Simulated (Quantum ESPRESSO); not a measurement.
## Carriers in K2Te

Wanted: the gap, valleys, effective masses and constant-relaxation-time transport of K2Te.

Calculated with Quantum ESPRESSO 7.5; DFT LDA, scalar-relativistic, plane waves, GBRV ultrasoft pseudopotentials.

The database entry behind the starting cell differs from later determinations by our own check (0.1 to 0.3 % short, probably kX units), so it need not match the best structure at ambient conditions.

## 1. Starting point

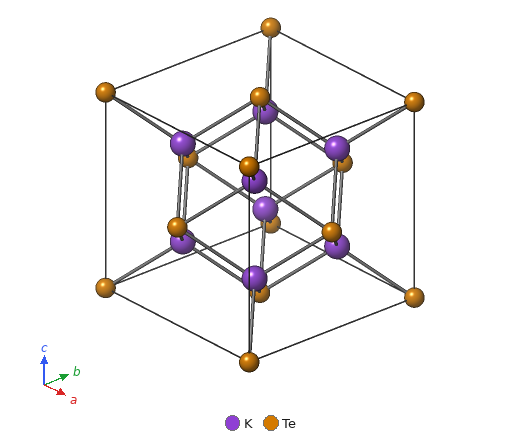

The cell as given, from a free direction (potassium purple, tellurium orange). This picture shows the conventional cell, with its axes. Some periodic images of atoms are drawn too.

Structure file:

```cif
data_structure
_symmetry_space_group_name_H-M 'Fm-3m'
_symmetry_Int_Tables_number 225
_cell_length_a 8.1520
_cell_length_b 8.1520
_cell_length_c 8.1520
_cell_angle_alpha 90.000
_cell_angle_beta 90.000
_cell_angle_gamma 90.000
_cell_volume 541.74
loop_
_atom_site_label
_atom_site_type_symbol
_atom_site_symmetry_multiplicity
_atom_site_Wyckoff_symbol
_atom_site_fract_x
_atom_site_fract_y
_atom_site_fract_z
_atom_site_occupancy
K1 K 8 c 0.25000 0.75000 0.75000 1
Te1 Te 4 a 0.00000 0.00000 0.00000 1
```

## 2. A first look on a coarse mesh

A coarse mesh with broad smearing shows cheaply whether there is a gap and how far the cell is from rest. The later settings follow from it.

Input file probe.in:

```
&control
   calculation = 'scf'
   prefix = 'x'
   outdir = './tmp'
   pseudo_dir = './pseudo'
   tprnfor = .true.
   tstress = .true.
   verbosity = 'high'
/
&system
   ibrav = 0
   nat = 3
   ntyp = 2
   ecutwfc = 40.0
   ecutrho = 240.0
   occupations = 'smearing'
   smearing = 'gaussian'
   degauss = 0.01
/
&electrons
   conv_thr = 1.0d-07
   mixing_beta = 0.7
   electron_maxstep = 100
/
ATOMIC_SPECIES
 K      39.0983  K.upf
 Te    127.6000  Te.upf
CELL_PARAMETERS angstrom
     0.000000000    4.076000000    4.076000000
     4.076000000    0.000000000    4.076000000
     4.076000000    4.076000000    0.000000000
ATOMIC_POSITIONS crystal
 K      0.250000000   0.250000000   0.250000000
 K      0.750000000   0.750000000   0.750000000
 Te     0.000000000   0.000000000   0.000000000
K_POINTS automatic
 4 4 4 0 0 0
```

On the command line:

```console
> OMP_NUM_THREADS=1 mpirun -n 4 pw.x -nk 4 -in probe.in > probe.out
```

The program printed:

```text
Program PWSCF v.7.5

     This program is part of the open-source Quantum ESPRESSO suite
     for quantum simulation of materials; please cite
         "P. Giannozzi et al., J. Phys.:Condens. Matter 21 395502 (2009);
         "P. Giannozzi et al., J. Phys.:Condens. Matter 29 465901 (2017);
         "P. Giannozzi et al., J. Chem. Phys. 152 154105 (2020);
     in publications or presentations arising from this work. More details at

     Message from routine setup:
     using ibrav=0 with symmetry is DISCOURAGED, use correct ibrav instead

     G-vector sticks info
     --------------------
     sticks:   dense  smooth     PW     G-vecs:    dense   smooth      PW
     Sum        1945    1285    379                57121    30923    4909

     Using Slab Decomposition

     bravais-lattice index     =            0
     lattice parameter (alat)  =      10.8930  a.u.
     unit-cell volume          =     913.9641 (a.u.)^3
     number of atoms/cell      =            3
     number of atomic types    =            2
     number of electrons       =        24.00
     number of Kohn-Sham states=           16
     kinetic-energy cutoff     =      40.0000  Ry
     charge density cutoff     =     240.0000  Ry
     scf convergence threshold =      1.0E-07
     mixing beta               =       0.7000
     number of iterations used =            8  plain     mixing
     Exchange-correlation= SLA  PZ   NOGX NOGC
                           (   1   1   0   0   0   0   0)

     celldm(1)=  10.893013  celldm(2)=   0.000000  celldm(3)=   0.000000
     celldm(4)=   0.000000  celldm(5)=   0.000000  celldm(6)=   0.000000

     crystal axes: (cart. coord. in units of alat)
               a(1) = (   0.000000   0.707107   0.707107 )
               a(2) = (   0.707107   0.000000   0.707107 )
               a(3) = (   0.707107   0.707107   0.000000 )

     reciprocal axes: (cart. coord. in units 2 pi/alat)
               b(1) = ( -0.707107  0.707107  0.707107 )
               b(2) = (  0.707107 -0.707107  0.707107 )
               b(3) = (  0.707107  0.707107 -0.707107 )

     PseudoPot. # 1 for K  read from file:
     ./pseudo/K.upf
     Pseudo is Ultrasoft + core correction, Zval =  9.0
     Using radial grid of  841 points,  6 beta functions with:
                l(1) =   0
                l(2) =   0
                l(3) =   1
                l(4) =   1
                l(5) =   2
                l(6) =   2
     Q(r) pseudized with  6 coefficients,  rinner =    1.500   1.500   1.500
                                                       1.500   1.500

     PseudoPot. # 2 for Te read from file:
     ./pseudo/Te.upf
     Pseudo is Ultrasoft + core correction, Zval =  6.0
     Using radial grid of  891 points,  5 beta functions with:
                l(1) =   0
                l(2) =   0
                l(3) =   1
                l(4) =   1
                l(5) =   2
     Q(r) pseudized with  6 coefficients,  rinner =    1.800   1.800   1.800
                                                       1.800   1.800

     atomic species   valence    mass     pseudopotential
     K                 9.00    39.09830     K ( 1.00)
     Te                6.00   127.60000     Te( 1.00)

     48 Sym. Ops., with inversion, found

                                    s                        frac. trans.

      isym =  1     identity

 cryst.   s( 1) = (     1          0          0      )
                  (     0          1          0      )
                  (     0          0          1      )

 cart.    s( 1) = (  1.0000000 -0.0000000  0.0000000 )
                  ( -0.0000000  1.0000000  0.0000000 )
                  ( -0.0000000  0.0000000  1.0000000 )

      isym =  2     180 deg rotation - cart. axis [0,0,1]

 cryst.   s( 2) = (     0          1         -1      )
                  (     1          0         -1      )
                  (     0          0         -1      )

 cart.    s( 2) = ( -1.0000000  0.0000000  0.0000000 )
                  (  0.0000000 -1.0000000  0.0000000 )
                  (  0.0000000 -0.0000000  1.0000000 )

      isym =  3     180 deg rotation - cart. axis [0,1,0]

 cryst.   s( 3) = (     0         -1          1      )
                  (     0         -1          0      )
                  (     1         -1          0      )

 cart.    s( 3) = ( -1.0000000 -0.0000000 -0.0000000 )
                  (  0.0000000  1.0000000 -0.0000000 )
                  (  0.0000000  0.0000000 -1.0000000 )

      isym =  4     180 deg rotation - cart. axis [1,0,0]

 cryst.   s( 4) = (    -1          0          0      )
                  (    -1          0          1      )
                  (    -1          1          0      )

 cart.    s( 4) = (  1.0000000  0.0000000 -0.0000000 )
                  ( -0.0000000 -1.0000000 -0.0000000 )
                  ( -0.0000000 -0.0000000 -1.0000000 )

      isym =  5     180 deg rotation - cart. axis [1,1,0]

 cryst.   s( 5) = (    -1          0          1      )
[...]
cart.    s( 5) = ( -0.0000000  1.0000000 -0.0000000 )
[...]
isym =  6     180 deg rotation - cart. axis [1,-1,0]

 cryst.   s( 6) = (     0         -1          0      )
[...]
cart.    s( 6) = (  0.0000000 -1.0000000 -0.0000000 )
[...]
isym =  7      90 deg rotation - cart. axis [0,0,-1]

 cryst.   s( 7) = (     0          1          0      )
[...]
cart.    s( 7) = (  0.0000000  1.0000000  0.0000000 )
[...]
isym =  8      90 deg rotation - cart. axis [0,0,1]

 cryst.   s( 8) = (     1          0         -1      )
[...]
cart.    s( 8) = ( -0.0000000 -1.0000000  0.0000000 )
[...]
isym =  9     180 deg rotation - cart. axis [1,0,1]

 cryst.   s( 9) = (    -1          1          0      )
[...]
cart.    s( 9) = (  0.0000000  0.0000000  1.0000000 )
[...]
isym = 10     180 deg rotation - cart. axis [-1,0,1]

 cryst.   s(10) = (     0          0         -1      )
[...]
cart.    s(10) = ( -0.0000000  0.0000000 -1.0000000 )
[...]
isym = 11      90 deg rotation - cart. axis [0,1,0]

 cryst.   s(11) = (     0          0          1      )
[...]
cart.    s(11) = ( -0.0000000 -0.0000000  1.0000000 )
[...]
isym = 12      90 deg rotation - cart. axis [0,-1,0]

 cryst.   s(12) = (     1         -1          0      )
[...]
cart.    s(12) = (  0.0000000 -0.0000000 -1.0000000 )
[...]
------------------
     ethr =  4.24E-10,  avg # of iterations =  1.5

     End of self-consistent calculation

          k = 0.0000 0.0000 0.0000 (  3839 PWs)   bands (ev):

   -27.5682 -27.5398 -11.3061 -11.3061 -11.3061 -11.1925 -11.1925 -11.1925
    -6.9894   1.5821   1.5821   1.5821   3.6005   6.4757   6.4757   7.9929

     occupation numbers
     1.0000   1.0000   1.0000   1.0000   1.0000   1.0000   1.0000   1.0000
     1.0000   1.0000   1.0000   1.0000   0.0000   0.0000   0.0000   0.0000

          k = 0.1768 0.1768-0.1768 (  3885 PWs)   bands (ev):

   -27.5639 -27.5439 -11.2998 -11.2911 -11.2911 -11.2254 -11.2108 -11.2108
    -6.9220   1.1367   1.6120   1.6120   4.6154   6.4533   6.4535   7.1603

     occupation numbers
     1.0000   1.0000   1.0000   1.0000   1.0000   1.0000   1.0000   1.0000
     1.0000   1.0000   1.0000   1.0000   0.0000   0.0000   0.0000   0.0000

          k =-0.3536-0.3536 0.3536 (  3852 PWs)   bands (ev):

   -27.5537 -27.5537 -11.2892 -11.2591 -11.2550 -11.2550 -11.2493 -11.2493
    -6.8557   0.8869   1.6410   1.6410   5.4111   6.1416   6.4875   6.4875

     occupation numbers
     1.0000   1.0000   1.0000   1.0000   1.0000   1.0000   1.0000   1.0000
     1.0000   1.0000   1.0000   1.0000   0.0000   0.0000   0.0000   0.0000

          k = 0.3536 0.0000 0.0000 (  3928 PWs)   bands (ev):

   -27.5633 -27.5444 -11.3212 -11.3212 -11.2933 -11.2353 -11.1842 -11.1842
    -6.9009   1.0647   1.6019   1.6019   4.8520   5.9745   6.6288   6.8845

     occupation numbers
     1.0000   1.0000   1.0000   1.0000   1.0000   1.0000   1.0000   1.0000
     1.0000   1.0000   1.0000   1.0000   0.0000   0.0000   0.0000   0.0000

          k =-0.1768-0.5303 0.5303 (  3905 PWs)   bands (ev):

[...]
occupation numbers
[...]
k = 0.0000-0.3536 0.3536 (  3891 PWs)   bands (ev):

[...]
occupation numbers
[...]
k =-0.7071 0.0000 0.0000 (  3892 PWs)   bands (ev):

   -27.5583 -27.5489 -11.3890 -11.3348 -11.3348 -11.1751 -11.1751 -11.1610
    -6.8166   0.8172   1.6184   1.6184   4.6119   5.7486   7.8642   8.1404

     occupation numbers
     1.0000   1.0000   1.0000   1.0000   1.0000   1.0000   1.0000   1.0000
     1.0000   1.0000   1.0000   1.0000   0.0000   0.0000   0.0000   0.0000

          k =-0.7071 0.3536 0.0000 (  3884 PWs)   bands (ev):

   -27.5536 -27.5536 -11.3784 -11.3452 -11.2556 -11.2556 -11.1690 -11.1674
    -6.8163   1.1838   1.1838   1.5887   4.9241   6.5207   6.5208   7.1154

     occupation numbers
     1.0000   1.0000   1.0000   1.0000   1.0000   1.0000   1.0000   1.0000
     1.0000   1.0000   1.0000   1.0000   0.0000   0.0000   0.0000   0.0000

     the Fermi energy is     2.2954 ev

!    total energy              =    -140.69063463 Ry
     estimated scf accuracy    <       0.00000005 Ry
     smearing contrib. (-TS)   =      -0.00000000 Ry
     internal energy E=F+TS    =    -140.69063463 Ry

     The total energy is F=E-TS. E is the sum of the following terms:
     one-electron contribution =     -63.17307986 Ry
     hartree contribution      =      36.32752769 Ry
     xc contribution           =     -32.21225409 Ry
     ewald contribution        =     -81.63282837 Ry

     convergence has been achieved in  11 iterations

     Forces acting on atoms (cartesian axes, Ry/au):

     atom    1 type  1   force =     0.00000000   -0.00000000   -0.00000000
     atom    2 type  1   force =    -0.00000000    0.00000000    0.00000000
     atom    3 type  2   force =    -0.00000000   -0.00000000   -0.00000000
     The non-local contrib.  to forces
     atom    1 type  1   force =    -0.00000000    0.00000000   -0.00000000
     atom    2 type  1   force =     0.00000000   -0.00000000    0.00000000
     atom    3 type  2   force =    -0.00000000   -0.00000000    0.00000000
     The ionic contribution  to forces
     atom    1 type  1   force =     0.00000000   -0.00000000    0.00000000
     atom    2 type  1   force =     0.00000000    0.00000000    0.00000000
     atom    3 type  2   force =     0.00000000    0.00000000    0.00000000
     The local contribution  to forces
     atom    1 type  1   force =    -0.00000000   -0.00000000   -0.00000000
     atom    2 type  1   force =    -0.00000000   -0.00000000   -0.00000000
     atom    3 type  2   force =    -0.00000000    0.00000000   -0.00000000
     The core correction contribution to forces
     atom    1 type  1   force =    -0.00000000   -0.00000000   -0.00000000
     atom    2 type  1   force =    -0.00000000   -0.00000000   -0.00000000
     atom    3 type  2   force =     0.00000000    0.00000000   -0.00000000
     The Hubbard contrib.    to forces
     atom    1 type  1   force =     0.00000000    0.00000000    0.00000000
     atom    2 type  1   force =     0.00000000    0.00000000    0.00000000
     atom    3 type  2   force =     0.00000000    0.00000000    0.00000000
     The SCF correction term to forces
     atom    1 type  1   force =     0.00000000   -0.00000000   -0.00000000
     atom    2 type  1   force =     0.00000000    0.00000000    0.00000000
     atom    3 type  2   force =    -0.00000000   -0.00000000   -0.00000000

     Total force =     0.000000     Total SCF correction =     0.000000

     Computing stress (Cartesian axis) and pressure

          total   stress  (Ry/bohr**3)                   (kbar)     P=      -18.01
  -0.00012246  -0.00000000   0.00000000          -18.01       -0.00        0.00
  -0.00000000  -0.00012246  -0.00000000           -0.00      -18.01       -0.00
   0.00000000  -0.00000000  -0.00012246            0.00       -0.00      -18.01

     kinetic stress (kbar)   4423.78     -0.00     -0.00
                               -0.00   4423.78     -0.00
                               -0.00     -0.00   4423.78

     local   stress (kbar)  -1627.95     -0.00      0.00
                               -0.00  -1627.95     -0.00
                                0.00     -0.00  -1627.95

     nonloc. stress (kbar)    829.93      0.00      0.00
                                0.00    829.93      0.00
                                0.00      0.00    829.93

     hartree stress (kbar)   1949.01      0.00      0.00
                                0.00   1949.01      0.00
                                0.00      0.00   1949.01

     exc-cor stress (kbar)    691.65      0.00      0.00
                                0.00    691.65      0.00
                                0.00      0.00    691.65

     corecor stress (kbar)  -1904.75      0.00     -0.00
                                0.00  -1904.75     -0.00
                               -0.00     -0.00  -1904.75

     ewald   stress (kbar)  -4379.68      0.00      0.00
                                0.00  -4379.68      0.00
                                0.00      0.00  -4379.68

     hubbard stress (kbar)      0.00      0.00      0.00
                                0.00      0.00      0.00
                                0.00      0.00      0.00

     DFT-D   stress (kbar)      0.00      0.00      0.00
[...]
XDM     stress (kbar)      0.00      0.00      0.00
[...]
dft-nl  stress (kbar)      0.00      0.00      0.00
                                0.00      0.00      0.00
                                0.00      0.00      0.00

     TS-vdW  stress (kbar)      0.00      0.00      0.00
                                0.00      0.00      0.00
                                0.00      0.00      0.00

     MDB     stress (kbar)      0.00      0.00      0.00
                                0.00      0.00      0.00
                                0.00      0.00      0.00

     3D-RISM stress (kbar)      0.00      0.00      0.00
                                0.00      0.00      0.00
                                0.00      0.00      0.00

     Writing all to output data dir ./tmp/x.save/ :
     XML data file, charge density, pseudopotentials, collected wavefunctions

   JOB DONE.
```

Wall time 5.7 s (4 MPI ranks of Arm Neoverse V2, shared host); peak memory 0.14 GiB; 23 s of CPU time.

This step gave:

```
free energy                  : -1914.1936 eV
energy per atom              : -638.0645 eV
volume per atom              : 45.15 Å³
pressure                     : -1.801 GPa
gap on the ground-state mesh : 1.959 eV
```

The cell starts stretched (-1.8 GPa), and the mesh shows a gap of 1.96 eV.

[end of part 1 of 6]

[Launcher and loader lines and one remark on files are left out of these logs.]

[Logs are printed without paths, hosts, clocks, repeated set-up lines and the standing remarks that a program may print on its own settings, such as how far it seeks lower states.]

[Hosts, paths, dates, database ids (printed as entryN), source tags and the programs' standing remarks are cut or masked in the printed files.]
